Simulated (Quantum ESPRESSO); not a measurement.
# Atoms in Cr₂CuO₄

Cr₂CuO₄, cubic, space group Fd3̄m (No. 227); a = 8.152 Å. The picture shows the structure after relaxing cell and atoms with LDA in Quantum ESPRESSO.

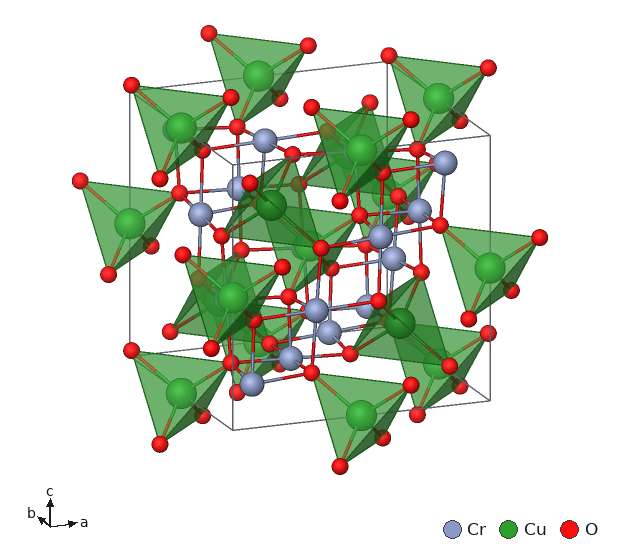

The Cu atoms sit inside the shaded polyhedra. The frame is the conventional cell. Atoms beyond the cell are drawn where they complete the neighbours of those inside.

Each Cr has six O neighbours, 1.94 Å away, at the corners of a distorted octahedron. Around each Cu lie four O, at the corners of a regular tetrahedron, 1.95 Å away. The CrO₆ octahedra share edges with one another. No two CuO₄ tetrahedra have an atom in common. Each O is bound to three Cr and one Cu. Taken together, the bonds run through the whole crystal in three dimensions.

With 8 formula units in a cell of 541.8 Å³ the density is 5.68 g/cm³. The run says nothing on whether this crystal structure is the stable one.

The run (Quantum ESPRESSO's pw.x, cell relaxation, LDA, spin-polarised, Cr2CuO4, 14 atoms, k-mesh 6×6×6, cutoff 612.3 eV) took 17 min on 4 MPI ranks of Arm Neoverse V1, shared host.

[This study's Quantum ESPRESSO runs used version 7.5.]
